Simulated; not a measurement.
# The band structure of TiSeS

A single layer of TiSeS with a hexagonal cell, 3.0 Å from its lowest to its highest nuclei, a = 3.474 Å in the plane. The bands below were calculated with the PBE functional (a plane-wave cutoff of 420 eV and 9 × 9 × 1 k-points). Zero is the Fermi level.

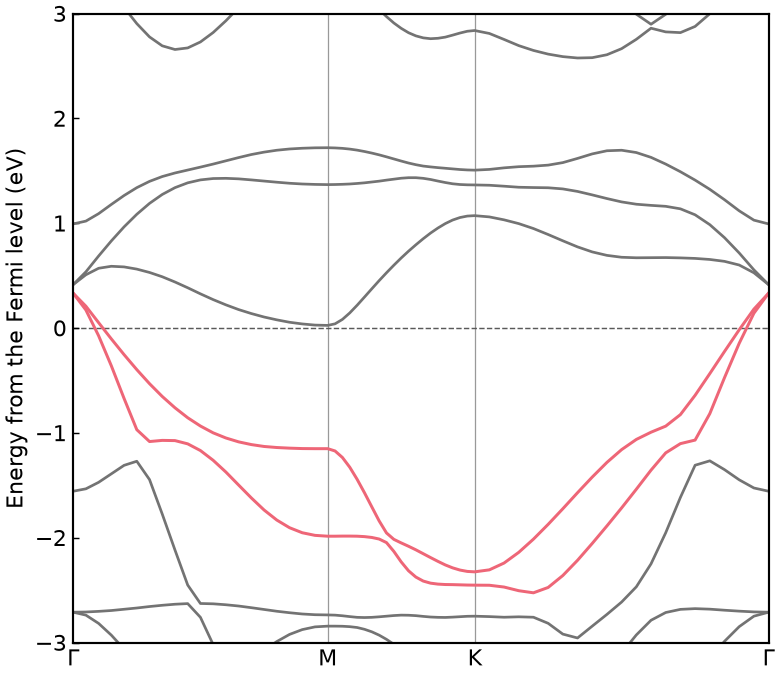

Two bands cross the Fermi level on these lines, so there is no gap. The lowest of them runs from −2.52 eV between K and Γ (about 20 % of the way from K) to 0.33 eV at Γ. Another, higher up, runs from −2.33 eV at K to 0.33 eV at Γ. The run leaves out spin–orbit coupling, which splits some of these bands by up to a few tenths of an eV.

The run (SCF and bands, PBE, TiSeS, 3 atoms, k-mesh 9×9×1, cutoff 420 eV) took 2.5 s on 4 threads of AMD EPYC 9R45 (Zen 5), shared host.
